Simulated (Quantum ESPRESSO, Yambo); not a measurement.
# A GW run on AlP (F-43m) in Yambo, with inputs changed

What do changed inputs do to GW on AlP (F-43m)?

Program: Yambo 5.3.0. Level of theory: PBE and many-body steps on it, plane waves. Results are calculated unless marked as measured.

### Step 1. The structure

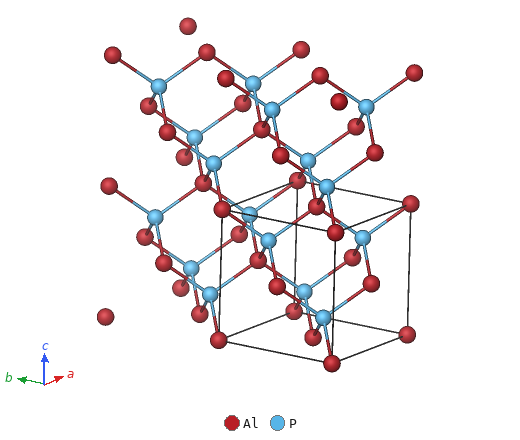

Start, viewed from a free direction; aluminium red, phosphorus blue. 1×2×2 cells are drawn. This picture shows the conventional cell, with its axes. Bonds to atoms that aren't drawn are left out. Some periodic images of atoms are drawn too.

As a file:

```
Al P
1.0
     0.00000    2.73648    2.73648
     2.73648    0.00000    2.73648
     2.73648    2.73648    0.00000
Al P
1 1
Direct
  0.00000 0.00000 0.00000
  0.75000 0.75000 0.75000
```

The cell and positions are those that the Materials Project relaxed with its own functionals (PBE, PBE+U or r2SCAN), kept fixed.

### Step 2. Base

This step: Yambo 5.3.0; G0W0 on PBE, plane waves, norm-conserving pseudopotentials.

Now the one-shot GW correction: screening in the RPA, then the self-energy of the levels asked for.

Input file gw1.in:

```
HF_and_locXC
gw0
dyson
ppa
em1d
rim_cut
RandQpts= 1000000
RandGvec= 1 RL
EXXRLvcs= 36 Ry
VXCRLvcs= 144 Ry
Chimod= "HARTREE"
% BndsRnXp
 1 | 104 |
%
NGsBlkXp= 13 Ry
% LongDrXp
 1 | 1 | 1 |
%
% GbndRnge
 1 | 104 |
%
DysSolver= "n"
ExtendOut
PPAPntXp= 27.21138 eV
% QPkrange
 1 | 1 | 3 | 6 |
 21 | 21 | 3 | 6 |
%
```

On the command line:

```
$ OMP_NUM_THREADS=1 mpirun -n 4 yambo -F gw1.in -J gw1 -C gw1 > gw1.log
```

Output:

```text
 Yambo, version 5.3.0

 [02] CORE Variables Setup
 =========================

  [... cell, symmetries and grids as in the set-up ...]

  [02.05] Energies & Occupations
  ==============================

  [X] === General ===
  [X] Electronic Temperature                        :  0.000000  0.000000 [eV K]
  [X] Bosonic    Temperature                        :  0.000000  0.000000 [eV K]
  [X] Finite Temperature mode                       : no
  [X] El. density                                   :  0.19520E+24 [cm-3]
  [X] Fermi Level                                   :  4.968675 [eV]

  [X] === Gaps and Widths ===
  [X] Conduction Band Min                           :  1.587504 [eV]
  [X] Valence Band Max                              :  0.000000 [eV]
  [X] Filled Bands                                  :   4
  [X] Empty Bands                                   :    5  104
  [X] Direct Gap                                    :  3.223039 [eV]
  [X] Direct Gap localized at k                     :  1
  [X] Indirect Gap                                  :  1.587504 [eV]
  [X] Indirect Gap between kpts                     :   1  21
  [X] Last valence band width                       :  2.793078 [eV]
  [X] 1st conduction band width                     :  2.732310 [eV]

 [03] Transferred momenta grid and indexing
 ==========================================

 IBZ Q-points                                      :  29
 BZ  Q-points                                      :   512

 K/Q-points units:
 rlu = crystal or reduced units; cc = cartesian coordinates; iku = interal k-units

 Q [ 1]         [rlu]:  0.000000  0.000000  0.000000
 Q [ 2]         [rlu]: -0.90702E-17 -0.90702E-17  0.12500
 Q [ 3]         [rlu]: -0.18140E-16 -0.18140E-16  0.25000
 Q [ 4]         [rlu]: -0.84206E-17 -0.84206E-17  0.37500
 Q [ 5]         [rlu]:  0.36281E-16  0.36281E-16 -0.50000
 Q [ 6]         [rlu]:  0.12472E-16  0.12500      0.12500
 Q [ 7]         [rlu]:  0.11317E-16  0.12500      0.25000
 Q [ 8]         [rlu]:  0.47031E-17  0.12500      0.37500
 Q [ 9]         [rlu]:  0.14423E-16  0.12500      0.50000
 Q [10]         [rlu]: -0.94062E-17  0.12500     -0.37500
     [... 17 further rows ...]
 Q [28]         [rlu]:  0.125000 -0.500000 -0.375000
 Q [29]         [rlu]:  0.250000 -0.500000 -0.250000

 [04] Coloumb potential Random Integration (RIM)
 ===============================================

  [04.01] RIM initialization
  ==========================

  * Diagonal components only detected *

  8 x (sBL volume)        :  0.014014 [a.u.]
  sBZ random points       :  1000000
  Points outside the sBZ  :   7987327
  RL volume               :  0.896880 [a.u.]
  Integrated volume       :  0.898303 [a.u.]

  [04.02] RIM integrals
  =====================

  Gamma point sphere radius             :  0.043732 [a.u.]
  Points outside the sphere             :   799513
  [Int_sBZ(q=0) 1/q^2]*(Vol_sBZ)^(-1/3) =:  7.764325
                                 should be <:  7.795600

  Summary of Coulomb integrals for non-metallic bands |Q|[au] RIM/Bare

  Q [1] 0.100000E-4 0.995988 * Q [2] 0.131531 1.066654
  Q [6] 0.151879 1.065697 * Q [12] 0.214790 1.027401
  Q [7] 0.251863 1.020783 * Q [3] 0.263062 1.018268
  Q [13] 0.303758 1.014976 * Q [11] 0.331013 1.012108
  Q [22] 0.339612 1.011863 * Q [8] 0.372026 1.010068
  Q [14] 0.394594 1.009284 * Q [4] 0.394594 1.009027
[...]
Q [27] 0.547608 1.005405 * Q [24] 0.568280 1.005108
  Q [26] 0.583303 1.005043 * Q [21] 0.607517 1.004671
  Q [28] 0.626214 1.004468 * Q [20] 0.644369 1.004343
  Q [29] 0.679224 1.004012

 [05] Dipoles
 ============

  [05.01] Setup: observables and procedures
  =========================================

 [06] Dynamic Dielectric Matrix (PPA)
 ====================================

 [WR./gw1//ndb.pp]---------------------------------------------------------------
  Brillouin Zone Q/K grids (IBZ/BZ)                :    29   512    29   512
  RL vectors                                       :  1411 [WF]
  Coulomb cutoff potential                         : none
  Electronic Temperature                           :  0.000000 [K]
  Bosonic    Temperature                           :  0.000000 [K]
  PPA    diel. fun.  energies                      : Perdew, Burke & Ernzerhof(X)+Perdew, Burke & Ernzerhof(C)
  wavefunctions                                    : Perdew, Burke & Ernzerhof(X)+Perdew, Burke & Ernzerhof(C)
  Global Gauge                                     : length
  X matrix size                                    :  259
  X band range                                     :    1  104
  X e/h energy range                               : -1.000000 -1.000000 [eV]
  X Time ordering                                  : R
  X Hxc Kernel                                     : HARTREE
  X Drude frequency                                :  0.000000  0.000000
  X poles                                          :  100.0000 [o/o]
  RL vectors in the sum                            :  1411
  [r,Vnl] included                                 : yes
  Field direction                                  :  0.577350E-5  0.577350E-5  0.577350E-5
  BZ energy Double Grid                            : no
  BZ energy DbGd points                            : 0
  BZ Q point size factor                           : -1.000000
  X Optical Averaged directions                    : none

 [07] Local Exchange-Correlation + Non-Local Fock
 ================================================

 [VXC] Plane waves :   7991
 [EXS] Plane waves :  1037

 QP @ state[ 1 ] K range:  1  1
 QP @ state[ 1 ] b range:   3   6
 QP @ state[ 2 ] K range:  21  21
 QP @ state[ 2 ] b range:   3   6

 [xc] Functional : Perdew, Burke & Ernzerhof(X)+Perdew, Burke & Ernzerhof(C)
 [xc] LIBXC used to calculate xc functional
  PP Number of Atomic Species                      :  2
  NLCC RL compoments                               :   7991
  PP Number of Atomic Species                      :  2
  NLCC RL compoments                               :   7991

 [xc] E_xc :  -2.497638 [Ha]
      E_xc :  -4.995275 [Ry]

  Local XC kind (lXC) : Perdew, Burke & Ernzerhof(X)+Perdew, Burke & Ernzerhof(C)
  Non-Local XC kind (nlXC) : Hartree-Fock

  Corrections @ K [1] :  [eV]
 <3|nlXC|3> = -13.95365 -0.24407E-17 <3|lXC|3> = -11.87263  0.000000
 <4|nlXC|4> = -13.95365  0.24143E-17 <4|lXC|4> = -11.87263  0.000000
 <5|nlXC|5> = -5.777134  0.59185E-19 <5|lXC|5> = -10.06221  0.18882E-15
 <6|nlXC|6> = -5.020948  0.15458E-17 <6|lXC|6> = -9.523929  0.11801E-16

  Corrections @ K [21] :  [eV]
 <3|nlXC|3> = -13.94464 -0.28118E-18 <3|lXC|3> = -10.94211 -0.23602E-16
 <4|nlXC|4> = -13.94464  0.86977E-17 <4|lXC|4> = -10.94211  0.70806E-16
 <5|nlXC|5> = -4.672739  0.18433E-18 <5|lXC|5> = -8.275604  0.41304E-16
 <6|nlXC|6> = -5.121490 -0.73955E-18 <6|lXC|6> = -8.991993  0.23602E-16

 [08] Dyson equation: Newton solver
 ==================================

  [08.01] G0W0 (W PPA)
  ====================

  [  GW  ] Bands range     :    1  104
  [GW/PPA] G damping       :  0.100000 [eV]

  QP @ state[ 1 ] K range:  1  1
  QP @ state[ 1 ] b range:   3   6
  QP @ state[ 2 ] K range:  21  21
  QP @ state[ 2 ] b range:   3   6

   Sc/G bands                                       :    1  104
   Sc/G damping                                     :  0.100000 ev
   Sc bands terminator                              : no
   Sx RL components                                 :  1037

   QP @ state[ 1 ] K range                          :  1  1
   QP @ state[ 1 ] b range                          :   3   6
   QP @ state[ 2 ] K range                          :  21  21
   QP @ state[ 2 ] b range                          :   3   6
   GF energies kind                                 : Perdew, Burke & Ernzerhof(X)+Perdew, Burke & Ernzerhof(C)
   GF WF`s kind                                     : Perdew, Burke & Ernzerhof(X)+Perdew, Burke & Ernzerhof(C)
   Xs energies kind                                 : Perdew, Burke & Ernzerhof(X)+Perdew, Burke & Ernzerhof(C)
   Xs WF`s kind                                     : Perdew, Burke & Ernzerhof(X)+Perdew, Burke & Ernzerhof(C)

 [11] Game Over & Game summary
```

Run time: 9.1 min. Hardware: 4 MPI ranks of Arm Neoverse V1, shared host; peak memory 1.4 GiB; 36 min of CPU time.

Numbers from this step:

| Quantity | Value |
| --- | --- |
| G0W0 gap on the points computed | 2.390 eV |
| starting gap on the mesh | 1.588 eV |
| k of the valence top | 0, 0, 0 |
| k of the conduction bottom | 0, -0.5, -0.5 |
| least direct G0W0 gap on the computed points | 4.128 eV |
| Z at the valence top | 0.7717 |
| Z at the conduction bottom | 0.7993 |

The gap on the mesh goes from 1.59 eV to 2.39 eV, a correction of +0.80 eV.

### Step 3. More G vectors in the random integration

gw2.in, as its differences from gw1.in of step 2:

```diff
@@ -7,3 +7,3 @@
 RandQpts= 1000000
-RandGvec= 1 RL
+RandGvec= 59 RL
 EXXRLvcs= 36 Ry
@@ -28 +28,2 @@
 %
+QpgFull
```

On the command line:

```
$ OMP_NUM_THREADS=1 mpirun -n 4 yambo -F gw2.in -J gw2,gw1_W -C gw2 > gw2.log
```

Output:

```text
 Yambo, version 5.3.0

 [02] CORE Variables Setup
 =========================

  [... cell, symmetries and grids as in the set-up ...]

  [02.05] Energies & Occupations
  ==============================

  [X] === General ===
  [X] Electronic Temperature                        :  0.000000  0.000000 [eV K]
  [X] Bosonic    Temperature                        :  0.000000  0.000000 [eV K]
  [X] Finite Temperature mode                       : no
  [X] El. density                                   :  0.19520E+24 [cm-3]
  [X] Fermi Level                                   :  4.968675 [eV]

  [X] === Gaps and Widths ===
  [X] Conduction Band Min                           :  1.587504 [eV]
  [X] Valence Band Max                              :  0.000000 [eV]
  [X] Filled Bands                                  :   4
  [X] Empty Bands                                   :    5  104
  [X] Direct Gap                                    :  3.223039 [eV]
  [X] Direct Gap localized at k                     :  1
  [X] Indirect Gap                                  :  1.587504 [eV]
  [X] Indirect Gap between kpts                     :   1  21
  [X] Last valence band width                       :  2.793078 [eV]
  [X] 1st conduction band width                     :  2.732310 [eV]

 [03] Transferred momenta grid and indexing
 ==========================================

 IBZ Q-points                                      :  29
 BZ  Q-points                                      :   512

 K/Q-points units:
 rlu = crystal or reduced units; cc = cartesian coordinates; iku = interal k-units

 Q [ 1]         [rlu]:  0.000000  0.000000  0.000000
 Q [ 2]         [rlu]: -0.90702E-17 -0.90702E-17  0.12500
 Q [ 3]         [rlu]: -0.18140E-16 -0.18140E-16  0.25000
[...]
===============================================

  [04.01] RIM initialization
  ==========================

  8 x (sBL volume)        :  0.014014 [a.u.]
  sBZ random points       :  1000000
  Points outside the sBZ  :   7987327
  RL volume               :  0.896880 [a.u.]
  Integrated volume       :  0.898303 [a.u.]

  [04.02] RIM integrals
  =====================

  Gamma point sphere radius             :  0.043732 [a.u.]
  Points outside the sphere             :   799513
  [Int_sBZ(q=0) 1/q^2]*(Vol_sBZ)^(-1/3) =:  7.764325
                                 should be <:  7.795600

  Summary of Coulomb integrals for non-metallic bands |Q|[au] RIM/Bare

  Q [1] 0.100000E-4 0.995988 * Q [2] 0.131531 1.066654
  Q [6] 0.151879 1.065697 * Q [12] 0.214790 1.027401
  Q [7] 0.251863 1.020783 * Q [3] 0.263062 1.018268
[...]
Q [26] 0.583303 1.005043 * Q [21] 0.607517 1.004671
  Q [28] 0.626214 1.004468 * Q [20] 0.644369 1.004343
  Q [29] 0.679224 1.004012

 [05] Dipoles
 ============

  [05.01] Setup: observables and procedures
  =========================================

 [06] Dynamic Dielectric Matrix (PPA)
 ====================================

   Sc/G bands                                       :    1  104
   Sc/G damping                                     :  0.100000 ev
   Sc bands terminator                              : no
   Sx RL components                                 :  1037

   QP @ state[ 1 ] K range                          :  1  1
   QP @ state[ 1 ] b range                          :   3   6
   QP @ state[ 2 ] K range                          :  21  21
   QP @ state[ 2 ] b range                          :   3   6
   GF energies kind                                 : Perdew, Burke & Ernzerhof(X)+Perdew, Burke & Ernzerhof(C)
   GF WF`s kind                                     : Perdew, Burke & Ernzerhof(X)+Perdew, Burke & Ernzerhof(C)
   Xs energies kind                                 : Perdew, Burke & Ernzerhof(X)+Perdew, Burke & Ernzerhof(C)
   Xs WF`s kind                                     : Perdew, Burke & Ernzerhof(X)+Perdew, Burke & Ernzerhof(C)

 [11] Game Over & Game summary
```

Wall time 8.8 min (4 MPI ranks); peak memory 1.4 GiB; 35 min of CPU time.

Numbers from this step:

```yaml
g0w0_gap_on_the_points_computed: 2.394 eV
starting_gap_on_the_mesh: 1.588 eV
k_of_the_valence_top: 0, 0, 0
k_of_the_conduction_bottom: 0, -0.5, -0.5
least_direct_g0w0_gap_on_the_computed_points: 4.130 eV
z_at_the_valence_top: 0.7715
z_at_the_conduction_bottom: 0.7992
```

Against G0W0 in Yambo (8×8×8 mesh, 104 bands, screening to 176.9 eV, Godby-Needs plasmon pole), the gap moves by +0.004 eV.

### Step 4. No random integration

gw3.in, as its differences from gw2.in of step 3:

```diff
@@ -6,4 +6,4 @@
 rim_cut
-RandQpts= 1000000
-RandGvec= 59 RL
+RandQpts= 0
+RandGvec= 1 RL
 EXXRLvcs= 36 Ry
@@ -28,2 +28 @@
 %
-QpgFull
```

On the command line:

```
$ OMP_NUM_THREADS=1 mpirun -n 4 yambo -F gw3.in -J gw3,gw1_W -C gw3 > gw3.log
```

Output:

```text
 Yambo, version 5.3.0

 [02] CORE Variables Setup
 =========================

  [... cell, symmetries and grids as in the set-up ...]

  [02.05] Energies & Occupations
  ==============================

  [X] === General ===
  [X] Electronic Temperature                        :  0.000000  0.000000 [eV K]
  [X] Bosonic    Temperature                        :  0.000000  0.000000 [eV K]
  [X] Finite Temperature mode                       : no
  [X] El. density                                   :  0.19520E+24 [cm-3]
  [X] Fermi Level                                   :  4.968675 [eV]

  [X] === Gaps and Widths ===
  [X] Conduction Band Min                           :  1.587504 [eV]
  [X] Valence Band Max                              :  0.000000 [eV]
  [X] Filled Bands                                  :   4
  [X] Empty Bands                                   :    5  104
  [X] Direct Gap                                    :  3.223039 [eV]
  [X] Direct Gap localized at k                     :  1
  [X] Indirect Gap                                  :  1.587504 [eV]
  [X] Indirect Gap between kpts                     :   1  21
  [X] Last valence band width                       :  2.793078 [eV]
  [X] 1st conduction band width                     :  2.732310 [eV]

 [03] Transferred momenta grid and indexing
 ==========================================

 IBZ Q-points                                      :  29
 BZ  Q-points                                      :   512

 K/Q-points units:
 rlu = crystal or reduced units; cc = cartesian coordinates; iku = interal k-units

 Q [ 1]         [rlu]:  0.000000  0.000000  0.000000
 Q [ 2]         [rlu]: -0.90702E-17 -0.90702E-17  0.12500
 Q [ 3]         [rlu]: -0.18140E-16 -0.18140E-16  0.25000
[...]
Q [ 8]         [rlu]:  0.47031E-17  0.12500      0.37500
 Q [ 9]         [rlu]:  0.14423E-16  0.12500      0.50000
 Q [10]         [rlu]: -0.94062E-17  0.12500     -0.37500
     [... 17 further rows ...]
 Q [28]         [rlu]:  0.125000 -0.500000 -0.375000
 Q [29]         [rlu]:  0.250000 -0.500000 -0.250000

 [04] Dipoles
 ============

  [04.01] Setup: observables and procedures
  =========================================

 [05] Dynamic Dielectric Matrix (PPA)
 ====================================

   Sc/G bands                                       :    1  104
   Sc/G damping                                     :  0.100000 ev
   Sc bands terminator                              : no
   Sx RL components                                 :  1037

   QP @ state[ 1 ] K range                          :  1  1
   QP @ state[ 1 ] b range                          :   3   6
   QP @ state[ 2 ] K range                          :  21  21
   QP @ state[ 2 ] b range                          :   3   6
   GF energies kind                                 : Perdew, Burke & Ernzerhof(X)+Perdew, Burke & Ernzerhof(C)
   GF WF`s kind                                     : Perdew, Burke & Ernzerhof(X)+Perdew, Burke & Ernzerhof(C)
   Xs energies kind                                 : Perdew, Burke & Ernzerhof(X)+Perdew, Burke & Ernzerhof(C)
   Xs WF`s kind                                     : Perdew, Burke & Ernzerhof(X)+Perdew, Burke & Ernzerhof(C)

 [10] Game Over & Game summary
```

The job ended after 4 min (4 MPI ranks; peak memory 1.3 GiB).

Numbers from this step:

```
G0W0 gap on the points computed              : 2.371 eV
starting gap on the mesh                     : 1.588 eV
k of the valence top                         : 0, 0, 0
k of the conduction bottom                   : 0, -0.5, -0.5
least direct G0W0 gap on the computed points : 4.109 eV
Z at the valence top                         : 0.7750
Z at the conduction bottom                   : 0.8029
```

(Part 1 of 2 ends here.)

[Paths, hosts, dates, memory and timing lines, banners, echoed tables and standing remarks are left out of the program output.]

[Logs are printed without paths, hosts, clocks, repeated set-up lines and the standing remarks that a program may print on its own settings, such as how far it seeks lower states.]

[Runs of the session that timed out or met a known fault of the program may be left out.]

[Hosts, paths, dates, database ids (printed as entryN), source tags and the programs' standing remarks are cut or masked in the printed files.]

[This study's Quantum ESPRESSO runs used version 7.5.]
